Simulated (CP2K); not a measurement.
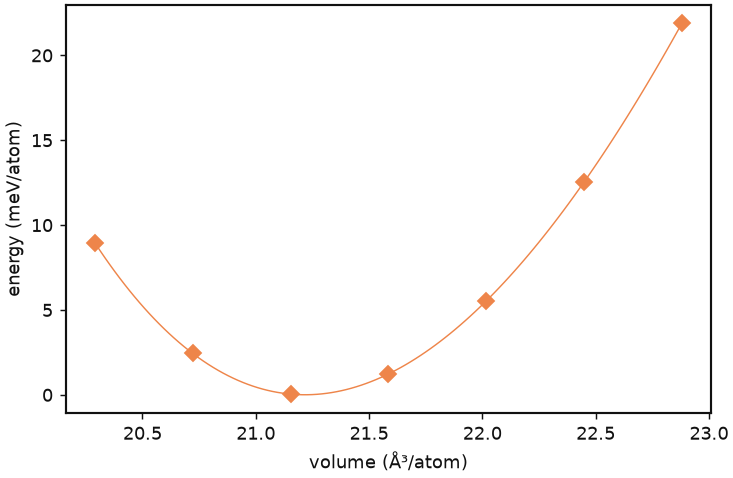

Plotted: energy against volume.

Method: DFT in Gaussian orbitals with a plane-wave density, no spin polarisation; energies at scaled volumes of the given cell, shape and fractions fixed, counted from the fit's minimum, third-order Birch-Murnaghan fit (CP2K 2026.2). Level: PBEsol.

**For which of these solids was it computed?**
A. Au, Im-3m (No. 229)
B. CuPd, Pm-3m (No. 221)
C. CdPbS₂, P4/mmm (No. 123)
D. Cd, P6_3/mmc (No. 194)

D, Cd: energy from 0.04 meV/atom to 21.90 meV/atom, V0 21.22 Å³/atom, B0 63.9 GPa. The others give: CuPd, energy from 0.58 meV/atom to 37.87 meV/atom, V0 13.15 Å³/atom, B0 184 GPa; CdPbS₂, energy from 0.18 meV/atom to 37.50 meV/atom, V0 23.43 Å³/atom, B0 64.1 GPa; Au, energy from 0.30 meV/atom to 57.26 meV/atom, V0 17.74 Å³/atom, B0 162 GPa.

For Au, limits of the calculation: spin-orbit coupling left out, heavy elements.

For Cd, limits of the calculation: shape and atomic fractions are frozen while scaling, which makes layered, chain and framework solids too stiff.

For CdPbS₂, limits of the calculation: spin-orbit coupling left out, heavy elements; shape and atomic fractions are frozen while scaling, which makes layered, chain and framework solids too stiff.

Cost: 4 timed runs behind this (PBEsol equation of state) needed 89 s to 14 min of wall time each, on 1 to 3 threads of Arm Neoverse V2 or Intel Xeon 6975P-C (Granite Rapids). The hosts were shared with other jobs, which can slow a run.
